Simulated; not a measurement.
# C₃H₁₁AsSi: a spread of methods and bases, part 2 of 2

Gaussian basis; the settings change from run to run. Earlier steps stand in the parts before.

## Step 8: rPW86-PBE/STO-3G

Set apart from the defaults: rVV10 dispersion.

in.yaml

```yaml
crystal:
  periodic: [false, false, false]
  atoms:
    - {symbol: C, position_ang: [0.596136, -1.231030, -0.261370]}
    - {symbol: C, position_ang: [0.803375, 0.246845, 0.007099]}
    - {symbol: C, position_ang: [1.808510, 0.856957, -0.957875]}
    - {symbol: As, position_ang: [-0.855251, 1.359462, -0.049578]}
    - {symbol: Si, position_ang: [-2.266161, 0.051183, 1.319239]}
    - {symbol: H, position_ang: [1.554308, -1.761890, -0.232098]}
    - {symbol: H, position_ang: [0.158911, -1.391326, -1.250930]}
    - {symbol: H, position_ang: [-0.063312, -1.699820, 0.471380]}
    - {symbol: H, position_ang: [1.167674, 0.383331, 1.031319]}
    - {symbol: H, position_ang: [1.986115, 1.914178, -0.749724]}
    - {symbol: H, position_ang: [2.767736, 0.333140, -0.892411]}
    - {symbol: H, position_ang: [1.459727, 0.773713, -1.991615]}
    - {symbol: H, position_ang: [-1.405860, 0.757954, -1.339450]}
    - {symbol: H, position_ang: [-2.504147, -1.336347, 0.838251]}
    - {symbol: H, position_ang: [-1.652182, -0.020420, 2.673709]}
    - {symbol: H, position_ang: [-3.578481, 0.741670, 1.428456]}
basis:
  gaussian: {orbitals: STO-3G}
hamiltonian: {xc: {name: rPW86-PBE}, dispersion: rvv10}
```

Started as:

```console
dft run in.yaml --threads 4 --pin off --events-out ev --progress --plain --max-ram 11315MiB
```

The program printed:

```text
Functional definition: rPW86-PBE+rVV10
  name "rPW86-PBE+rVV10"
  cite "Murray, Lee & Langreth, J. Chem. Theory Comput. 5, 2754 (2009) doi:10.1021/ct900365q"
  cite "Perdew, Burke & Ernzerhof, Phys. Rev. Lett. 77, 3865 (1996) doi:10.1103/PhysRevLett.77.3865"
  cite "Vydrov & Van Voorhis, J. Chem. Phys. 133, 244103 (2010) doi:10.1063/1.3521275"
  cite "Sabatini, Gorni & de Gironcoli, Phys. Rev. B 87, 041108(R) (2013) doi:10.1103/PhysRevB.87.041108"
  parent "pbe"
  exchange = rpw86_x
  correlation = pbe_c + rvv10(6.3, 0.0093)
643 factors; integrals over basis functions are off by at most 4.0e-5 eV
mean field evaluation 1: about -71219.4281 eV, gradient 1.8e1 eV
mean field evaluation 2: about -71219.3280 eV, gradient 1.8e1 eV
mean field evaluation 4: about -71220.5529 eV, gradient 5.8e-1 eV
mean field evaluation 8: about -71220.4315 eV, gradient 1.9e-2 eV
mean field -71220.43148452 eV, -2617.3025821138 hartree, gradient 2.1e-5 eV, S^2 0.000000; 0 other end points of the search recorded, 0 dependent functions left out
reference -71220.43157662 eV, -2617.3025854985 hartree; 38, 38 occupied and 15, 15 virtual orbitals, 643 factors
Total energy: -71220.43157662 eV, -2617.3025854985 hartree
```

Run time: 2.1 s. Hardware: 4 threads of Intel Xeon 6975P-C, shared host.

## Step 9: B2PLYP/ANO-RCC-VTZP

in.yaml, as its differences from that of step 8:

```diff
@@ -20,3 +20,4 @@
 basis:
-  gaussian: {orbitals: STO-3G}
-hamiltonian: {xc: {name: rPW86-PBE}, dispersion: rvv10}
+  gaussian: {orbitals: ANO-RCC-VTZP}
+hamiltonian: {xc: {name: B2PLYP}}
+output: {forces: true}
```

Same command.

The program printed:

```text
Functional definition: B2PLYP
  name "B2PLYP"
  cite "Grimme, J. Chem. Phys. 124, 034108 (2006) doi:10.1063/1.2148954"
  cite "Becke, Phys. Rev. A 38, 3098 (1988) doi:10.1103/PhysRevA.38.3098"
  cite "Lee, Yang & Parr, Phys. Rev. B 37, 785 (1988) doi:10.1103/PhysRevB.37.785"
  parameter a = 0.53
  parameter c = 0.27
  exchange = (1 - a)*b88_x + a*exact_x
  correlation = (1 - c)*lyp_c + c*(mp2_os + mp2_ss)
1858 factors; integrals over basis functions are off by at most 1.1e-3 eV
mean field evaluation 1: about -72674.6538 eV, gradient 5.1e1 eV
mean field evaluation 2: about -72674.9865 eV, gradient 5.1e1 eV
mean field evaluation 4: about -72681.2362 eV, gradient 6.1e0 eV
mean field evaluation 8: about -72681.3374 eV, gradient 3.2e-1 eV
mean field evaluation 16: about -72681.3377 eV, gradient 9.9e-5 eV
mean field -72681.33767927 eV, -2670.9898945329 hartree, gradient 9.7e-6 eV, S^2 0.000000; 0 other end points of the search recorded, 0 dependent functions left out
17 core orbitals not correlated: weight in the atoms' cores, before any rotation towards them, 1.000 or more for the frozen orbitals, at most 0.000 for the correlated occupied ones
reference -72681.33790278 eV, -2670.9899027470 hartree; 21, 21 occupied and 283, 283 virtual orbitals, 1858 factors
second order -29.42869614 eV of doubles, -0.00000000 eV of singles
the calculation of the forces begins
Total energy: -72689.28365074 eV, -2671.2819035987 hartree
Relativity: scalar
Atom 0 at     0.596136    -1.231030    -0.261370 Å, force    -0.022896    -0.284963    -0.048355 eV/Å
Atom 1 at     0.803375     0.246845     0.007099 Å, force     0.023268     0.063342     0.214729 eV/Å
Atom 2 at     1.808510     0.856957    -0.957875 Å, force     0.189217     0.103199    -0.177115 eV/Å
Atom 3 at    -0.855251     1.359462    -0.049578 Å, force    -0.101460     0.027154    -0.142215 eV/Å
Atom 4 at    -2.266161     0.051183     1.319239 Å, force    -0.160597    -0.099514     0.137995 eV/Å
Atom 5 at     1.554308    -1.761890    -0.232098 Å, force    -0.089579     0.045556    -0.000742 eV/Å
Atom 6 at     0.158911    -1.391326    -1.250930 Å, force     0.044339     0.015039     0.091926 eV/Å
Atom 7 at    -0.063312    -1.699820     0.471380 Å, force     0.083788     0.035683    -0.083911 eV/Å
Atom 8 at     1.167674     0.383331     1.031319 Å, force    -0.036869    -0.008298    -0.097753 eV/Å
Atom 9 at     1.986115     1.914178    -0.749724 Å, force    -0.015376    -0.104718    -0.018391 eV/Å
Atom 10 at     2.767736     0.333140    -0.892411 Å, force    -0.086847     0.054200    -0.006683 eV/Å
Atom 11 at     1.459727     0.773713    -1.991615 Å, force     0.028859     0.008024     0.099424 eV/Å
Atom 12 at    -1.405860     0.757954    -1.339450 Å, force     0.057336     0.058968     0.115817 eV/Å
Atom 13 at    -2.504147    -1.336347     0.838251 Å, force     0.021907     0.140416     0.050761 eV/Å
Atom 14 at    -1.652182    -0.020420     2.673709 Å, force    -0.056344     0.007671    -0.125302 eV/Å
Atom 15 at    -3.578481     0.741670     1.428456 Å, force     0.121254    -0.061760    -0.010185 eV/Å
Dipole moment:     0.207595    -0.144401    -0.040662 e Å
```

Run time: 41 s. Hardware: 4 threads of Intel Xeon 6975P-C, shared host; peak memory 1.8 GiB.

Largest force 0.290 eV/Å, dipole 1.23 D.

## Step 10: The runs in one table

| level | charge | multiplicity | geometry | functions | energy (eV) | time |
| --- | --- | --- | --- | --- | --- | --- |
| B97/def2-mTZVPP | 0 | 1 | shaken | 175 | -72005.418 | 4.4 s |
| B97/STO-3G | 1 | 2 | scaled | 53 | -71165.915 | 3.2 s |
| PBE/pcseg-2 | 0 | 1 | relaxed | 321 | -72542.620 | 18 s |
| RPBE/aug-cc-pVDZ | 0 | 1 | relaxed | 231 | -72006.726 | 2.9 s |
| B97M-V/def2-TZVPP | 0 | 3 | relaxed | 337 | -71993.011 | 73 s |
| B3LYP/def2-TZVP | 1 | 2 | relaxed | 244 | -72004.932 | 18 s |
| rPW86-PBE/STO-3G | 0 | 1 | relaxed | 53 | -71220.432 | 2.1 s |
| B2PLYP/ANO-RCC-VTZP | 0 | 1 | relaxed | 321 | -72689.284 | 41 s |

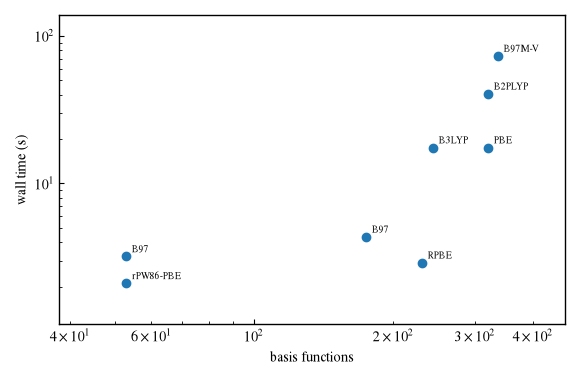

Wall time against the number of basis functions (shared host).

## Step 11: Results

What follows sums up all 2 parts.

| quantity | value |
| --- | --- |
| runs | 8 |
| quickest | rPW86-PBE/STO-3G, 2.1 s |
| slowest | B97M-V/def2-TZVPP, 73 s |
| spread of total energies, same state and geometry | 1468.9 eV |

**Reading.** B97M-V/def2-TZVPP took 35 times as long as rPW86-PBE/STO-3G. The jobs differ in tasks and options as well as level. The totals spread over 1469 eV; they can't be compared across methods or bases. Some of these runs are scalar-relativistic and others not, which shifts the totals of all-electron atoms past neon by several eV an atom and more; core potentials, where a basis has them, take the core out of the total altogether. At the PBE0-D4/def2-TZVP geometry and in the same state, the sound runs without point charges leave forces up to 0.29 eV/Å (B2PLYP/ANO-RCC-VTZP), against 2.0 eV/Å where the atoms were moved.
